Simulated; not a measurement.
# O_i (6-fold void) in LiLaO2 (P2_1/c), charge 0, part 2 of 2

Wanted: the geometry of O_i (6-fold void) at charge 0 in LiLaO2 (P2_1/c), and the states that it brings. We take a cell of 64 host atoms with 1 O put in.

Plane-wave PAW DFT, PBEsol; relaxation and single points of a defect supercell.

So far: The starting structure; Relaxing the atoms, PBEsol.

### Step 2. Relaxing the atoms, PBEsol (continued)

Level of this step: plane-wave PAW DFT, PBEsol; relaxation of all atoms of a defect supercell.

Relaxation path (22 of 23):

| step | energy less that of the first step (eV) | largest force component (eV/Å) |
| --- | --- | --- |
| 1 | 0.0000 | 3.9589 |
| 2 | -1.7067 | 2.1100 |
| 3 | -2.5944 | 1.6983 |
| 4 | -3.1122 | 1.7973 |
| 5 | -3.5721 | 1.6310 |
| 6 | -3.5302 | 3.7194 |
| 7 | -3.7573 | 0.8747 |
| 8 | -3.8460 | 0.4361 |
| 9 | -3.9260 | 0.2370 |
| 10 | -3.9640 | 0.5769 |
| 11 | -4.0412 | 0.5267 |
| 13 | -4.2403 | 0.3203 |
| 14 | -4.2967 | 0.3053 |
| 15 | -4.3126 | 0.1157 |
| 16 | -4.3050 | 0.3667 |
| 17 | -4.3212 | 0.0460 |
| 18 | -4.3259 | 0.0428 |
| 19 | -4.3287 | 0.0635 |
| 20 | -4.3310 | 0.0632 |
| 21 | -4.3327 | 0.0382 |
| 22 | -4.3334 | 0.0210 |
| 23 | -4.3338 | 0.0185 |

Relaxation steps 6, 16 were tried and not accepted.

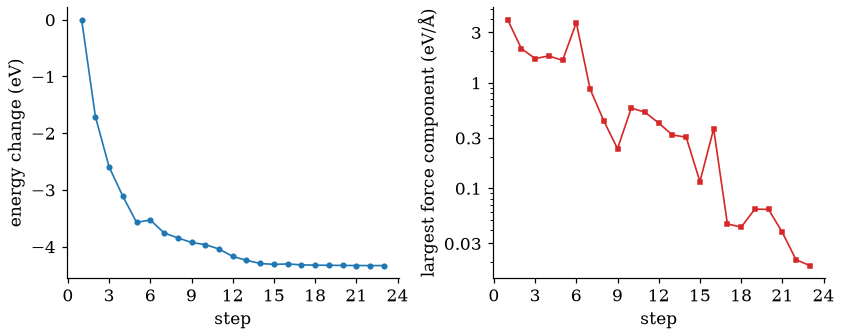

Energy and largest force along the relaxation.

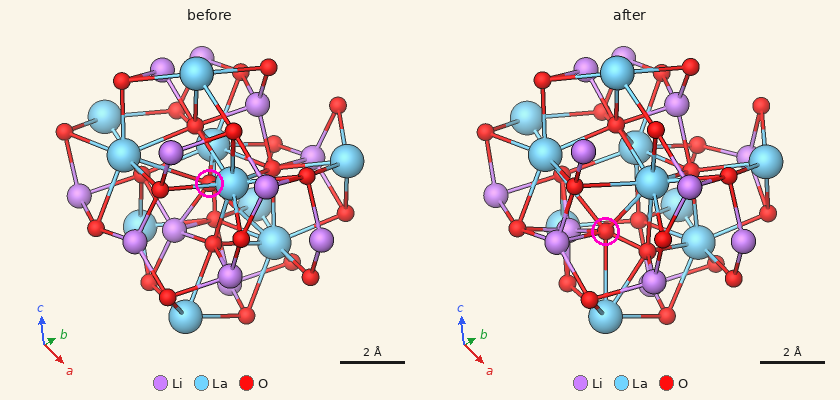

Before and after: the atoms that start within 5 Å of the centre. O65, which moves most, is ringed if it is among them.

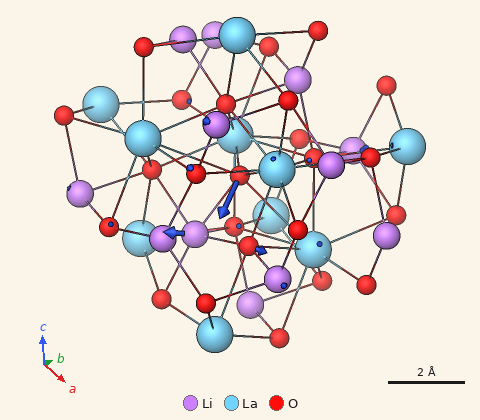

Displacements in the relaxation from the typed sites near the centre, scaled, the mean shift taken out; the longest in the cell stands for 1.83 Å.

The atoms that moved most (Å, from the sites as typed, ahead of the random displacement, the mean shift of all atoms taken out):

| atom | dx | dy | dz | length |
| --- | --- | --- | --- | --- |
| O65 | -1.735 | -0.044 | -0.579 | 1.830 |
| Li5 | -0.131 | -0.249 | -0.809 | 0.856 |
| Li13 | 0.197 | -0.055 | 0.512 | 0.551 |
| Li4 | 0.177 | 0.023 | 0.480 | 0.513 |
| O61 | -0.179 | 0.331 | 0.321 | 0.495 |
| Li9 | -0.044 | 0.065 | -0.333 | 0.342 |
| O49 | 0.056 | 0.094 | -0.279 | 0.300 |
| Li1 | -0.149 | 0.146 | 0.037 | 0.212 |

The largest force component ends at 0.0185 eV/Å, within the tolerance of 0.02 eV/Å. The energy fell by 4.33 eV, counted from the randomly displaced start.

Neighbours of O65 at the end:

| atom | distance (Å) |
| --- | --- |
| O61 | 1.458 |
| Li5 | 1.798 |
| Li15 | 2.011 |
| La17 | 2.475 |
| La21 | 2.735 |
| Li1 | 2.741 |
| O55 | 2.787 |
| O49 | 2.835 |

Among the atoms that came to bonding distance: O61–O65 1.46 Å (from 2.02).

### Step 3. Levels and charges at this geometry

Defect states can disperse in a cell of this size, so the energy is taken again at a 2×2×2 shifted mesh, on the relaxed structure. This run also reports how far each state near the gap is spread.

The sampling is now a 2×2×2 shifted mesh.

The input, q0.point/input.yaml:

```yaml
crystal:
  checkpoint: "../q0.relax.run"
  host: checkpoint
basis:
  ecutwfc: 420
  xc_grid: 2
hamiltonian:
  xc: pbesol
kpoints:
  mp_grid: { grid: [2, 2, 2], shift: [0.5, 0.5, 0.5] }
scf:
  occupations: { method: fermi_dirac, width: 0.01 }
  max_iter: 80
output:
  forces: true
  eigenvalues: true
  charged_corrections:
    epsilon: [4.5, 4.58, 4.51]
    static_epsilon: [[20.94, 0.0, 1.74], [0.0, 19.87, 0.0], [1.74, 0.0, 23.55]]
    defect_position: [0.165651, 0.562447, 0.500362]
  eigenstates: { localisation: true }
  populations: true
  band_densities: [{ bands: [v1, v1] }, { bands: [c1, c1] }]
  write_density: true
  write_potential: true
  volumetric_format: npy
checkpoint:
  read: "../q0.relax.run"
  write: "../q0.point.run"
  compress: false
  write_wavefunctions: false
  write_every: 100000
```

Run with:

```
> dft run input.yaml --threads 4 --pin off --max-ram 7536MiB --backend cpu --events-out ev --progress --plain --runs-dir out
```

Numbers of over 12 decimals in the logs are rounded to 6 here.

What it wrote:

```text
[...]
crystal.checkpoint: the structure is that of <dir>, a `relax` run, at its step 23: its result, under pbesol at a charge of 0 e; 65 atoms read, 0 with a starting moment; crystal.structure_sha256 for this input is
La: projections on atomic orbitals take those of the free atom [Kr 4d10] 4f0 5s2 5p6 5d1 6s2, of charge +0.00 (hamiltonian.pseudopotentials.projection_atoms); the dataset's partial waves leave at most 1.9e-5 of an orbital's norm unspanned inside its sphere
[...]
Crystal: 65 atoms, lattice volume = 819.245 Å³
Basis set: ecut = 420 eV, 16015 PW (Γ), exchange–correlation on 150×128×150 points (8 copies of the dense FFT grid, shifted against one another)
Bands: 276, of which v1, the nominal top of the filled ones, is band 211 counted from 1 (210 counted from 0)
Symmetry: 1 space group operations
[...]
k-points: 4 of 8 (time reversal used)
[...]
iter 1 solved again at ethr=1.27e-7 eV; its pass at ethr=3.10e-3 eV (dr2=5.35e-4 eV) is discarded
[...]
SCF iter   6: F=-120434.831710 eV  HF=-120434.831710 eV  |F-HF|=1.50e-9  |Δ(HF+E_count)|=   3.80e-8  Δρ=8.68e-7  dr2=7.72e-9  ethr=2.37e-11  ⟨swp⟩=18.2  Hψ=7960  notcnv=0
SCF 1 converged in 6 iterations: F = -120434.831710 eV  dr2 = 7.72e-9
[...]
SCF converged after 6 iterations
Free energy (F): -120434.831710 eV
[...]
Internal energy: -120434.831710 eV  (E = F + TS)
E sigma→0 (E₀):  -120434.831710 eV
Fermi energy:    10.707614 eV
[...]
--- Forces (eV/Å), atoms counted from 1 ---
  atom   1  Li     0.00037446    -0.00154913     0.00013507
  atom   2  Li     0.00305920    -0.00193429    -0.00173254
  [... 2 atoms left out ...]
  atom   5  Li    -0.00248451     0.00149800    -0.00900478
  [... 11 atoms left out ...]
  atom  17  La    -0.00403597    -0.00617577    -0.00769581
  [... 4 atoms left out ...]
  atom  22  La     0.00367537    -0.00294174     0.00730440
  [... 11 atoms left out ...]
  atom  34  O      0.00082335    -0.00465407    -0.00183740
  [... 3 atoms left out ...]
  atom  38  O     -0.00010715    -0.00348484    -0.00035341
  [... 4 atoms left out ...]
  atom  43  O      0.00342126     0.00180952    -0.00548175
  [... 2 atoms left out ...]
  atom  46  O     -0.00742321     0.00853955    -0.00540394
  [... 14 atoms left out ...]
  atom  61  O     -0.00242345     0.00728778     0.00022974
  [... 3 atoms left out ...]
  atom  65  O      0.00403805    -0.00104522     0.00802728
  max |Σ_I F_I| component: 1.90e-5 eV/Å
--- Band table (eV) ---
[...]
[... further k-points left out ...]
--- Löwdin populations: 65 sites ---
  site symbol       q [e]
     0     Li      2.2623
     1     Li      2.2572
  [... 2 atoms left out ...]
     4     Li      2.2619
  [... 11 atoms left out ...]
    16     La     10.2135
  [... 4 atoms left out ...]
    21     La     10.2037
  [... 11 atoms left out ...]
    33      O      6.6702
  [... 3 atoms left out ...]
    37      O      6.6021
  [... 4 atoms left out ...]
    42      O      6.6546
  [... 2 atoms left out ...]
    45      O      6.5964
  [... 14 atoms left out ...]
    60      O      6.3162
  [... 3 atoms left out ...]
    64      O      6.4534
  spilling = 0.004453 (of n_electrons = 422.000000)
--- Band densities, each state counted as filled ---
  window                                       electrons  max residual (eV)  cut levels
  bands: [v1, v1]                               2.000000             3.0e-9           0
  bands: [c1, c1]                               2.000000             1.8e-4           0
```

Wall time 72 s (4 threads of Arm Neoverse V2, shared host); peak memory 4.2 GiB; 4.7 min of CPU time.

Under PBEsol at a 2×2×2 shifted mesh the largest force component on this structure is 0.01 eV/Å.

From eigenstates.tsv, first k-point; energies on the run's zero. The participation number counts the atoms that a state is spread over, of 65; bands count from 0.

| spin | band | energy (eV) | occupation | participation | largest share on | share |
| --- | --- | --- | --- | --- | --- | --- |
| both | 205 | 8.477 | 2.00 | 34.0 | O44 | 0.06 |
| both | 206 | 8.519 | 2.00 | 28.4 | O53 | 0.09 |
| both | 207 | 8.539 | 2.00 | 32.0 | O54 | 0.07 |
| both | 208 | 8.601 | 2.00 | 30.2 | O59 | 0.07 |
| both | 209 | 8.658 | 2.00 | 31.3 | O36 | 0.07 |
| both | 210 | 8.740 | 2.00 | 8.3 | O65 | 0.26 |
| both | 211 | 12.670 | 0.00 | 25.0 | O65 | 0.11 |
| both | 212 | 12.803 | 0.00 | 32.7 | La23 | 0.08 |
| both | 213 | 12.848 | 0.00 | 43.4 | La30 | 0.05 |
| both | 214 | 12.902 | 0.00 | 37.4 | La32 | 0.06 |
| both | 215 | 12.961 | 0.00 | 39.0 | O65 | 0.05 |

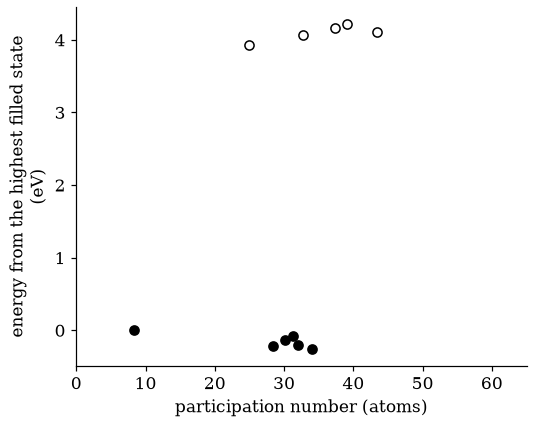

States next to the filling edge at the first k-point: energy against spread. Filled marks are occupied, open marks empty.

Under PBEsol at the first k-point of a 2×2×2 shifted mesh, the highest filled state is spread over 8 of 65 atoms, and the lowest empty one, 3.93 eV above it, is spread over 25 of 65 atoms.

Löwdin populations of the atoms near the centre, and their excess over far atoms of the same element, which can also hold differences between inequivalent host sites (the log counts sites from 0):

| atom | distance from the centre (Å) | electrons | excess |
| --- | --- | --- | --- |
| O65 | 1.83 | 6.453 | -0.230 |
| O46 | 1.96 | 6.596 | -0.087 |
| La22 | 2.00 | 10.204 | -0.044 |
| O34 | 2.09 | 6.670 | -0.014 |
| La17 | 2.16 | 10.213 | -0.034 |
| O61 | 2.32 | 6.316 | -0.367 |
| Li5 | 2.49 | 2.262 | 0.004 |
| O43 | 2.61 | 6.655 | -0.029 |

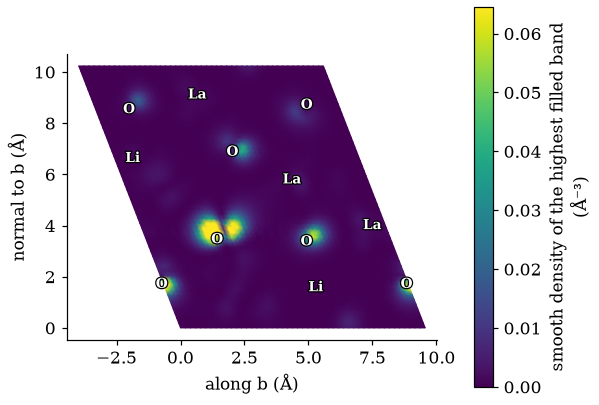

Smooth density of the highest filled band in the bc plane at fractional x = 0.166, through the centre, with atoms of Li and La and O within 0.45 Å of it.

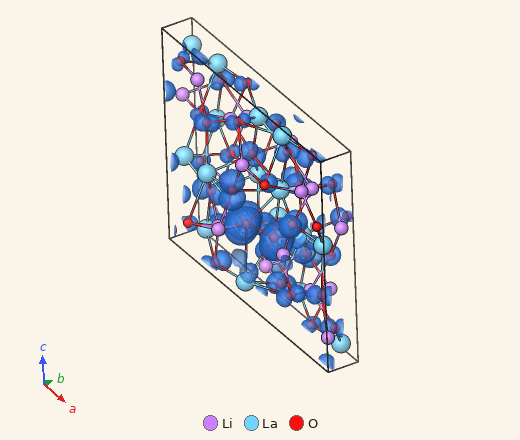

Surface of smooth density of the highest filled band = 0.0094 Å⁻³, which holds about 70 % of the integral of its size.

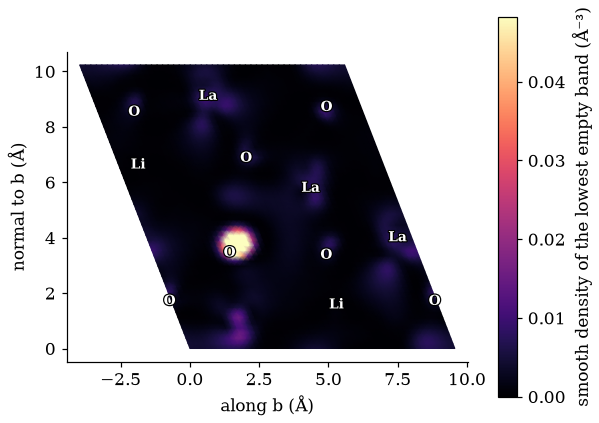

Smooth density of the lowest empty band in the bc plane at fractional x = 0.166, through the centre, with atoms of Li and La and O within 0.45 Å of it.

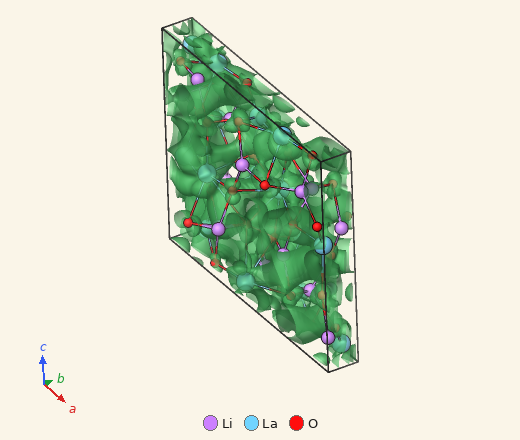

Surface of smooth density of the lowest empty band = 0.0028 Å⁻³, which holds about 70 % of the integral of its size.

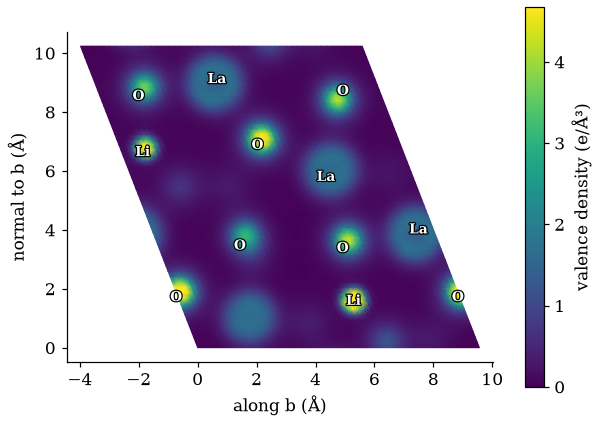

Valence density in the bc plane at fractional x = 0.166, through the centre, with atoms of Li and La and O within 0.45 Å of it. It is the smooth field of the valence electrons, not physical close to the nuclei.

### Step 4. Outcome

| Quantity | Value |
| --- | --- |
| charge | 0 |
| total moment | none, the run has no spin polarisation |
| energy gained in the first finished relaxation of this state as set up | 4.33 eV, from the start as set up |
| largest displacement from the places given at the start | 1.83 Å |
| neighbours of O65 | O 1.46, Li 1.80, Li 2.01, La 2.48, La 2.73, Li 2.74, O 2.79 Å |
| highest filled state at the first k-point | spread over 8 of 65 atoms |
| lowest empty state at the first k-point | 3.93 eV above it, spread over 25 of 65 atoms |

At charge 0 the cell relaxes by 4.33 eV from its start (a figure that depends in part on that start) in its first finished relaxation; after the last one (PBEsol) atoms stand up to 1.83 Å from the places given at the start; at the first k-point the highest filled state is spread over 8 of 65 atoms and the lowest empty one lies 3.93 eV above it. The energy fell by 4.334 eV from the randomly displaced start; against the sites as typed, O65 ends farthest off, by 1.83 Å, once the mean shift is taken out. O65 ends 1.83 Å from where it was put, so the defect's name tells the start alone. Keep in mind: PBEsol makes the gap too small and tends to spread out bound carriers; spin–orbit coupling, which can matter with heavy atoms, is left out.

[Logs are printed without paths, hosts, clocks, repeated set-up lines and the standing remarks that a program may print on its own settings, such as how far it seeks lower states.]

[Hosts, paths, dates, database ids (printed as entryN), source tags and the programs' standing remarks are cut or masked in the printed files.]

[A defect's name tells the site on which it was built; relaxed atoms can leave that site.]

[For some hosts the program warned that the k-mesh of the response run may be too coarse for force constants and the static dielectric constant; such warnings are not shown here.]
